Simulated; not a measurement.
# 1T-MnO₂ monolayer: density of states by spin

1T-MnO₂ monolayer; a = 2.838 Å in the plane. Calculated with the LDA+U functional (a plane-wave cutoff of 420 eV and 12 × 12 × 1 k-points). An effective U acts on Mn d (3.9 eV). Moments: Mn 2.7 μB, on a single atom of the cell. Other orders can lie lower. The curves are smoothed (Gaussian, σ = 0.18 eV).

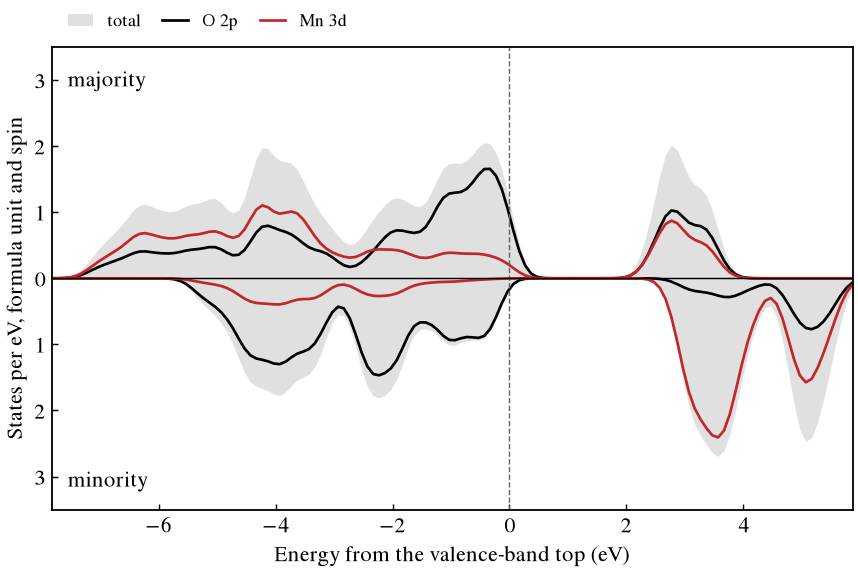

The net spin moment, the surplus of filled majority states, is 3.00 μB per formula unit. The gap is 2.4 eV wide, both spins counted. Averaged over filled and empty states, the Mn 3d states of the two spins are centred at −3.1 and 2.1 eV, an exchange splitting of 5.2 eV, to which U adds.

The run (SCF, states at listed k-points, fields at the nuclei and DOS, LDA+U, spin-polarised, MnO2, 3 atoms, k-mesh 12×12×1, cutoff 420 eV) took 13 s on 2 threads of Arm Neoverse V2, shared host.
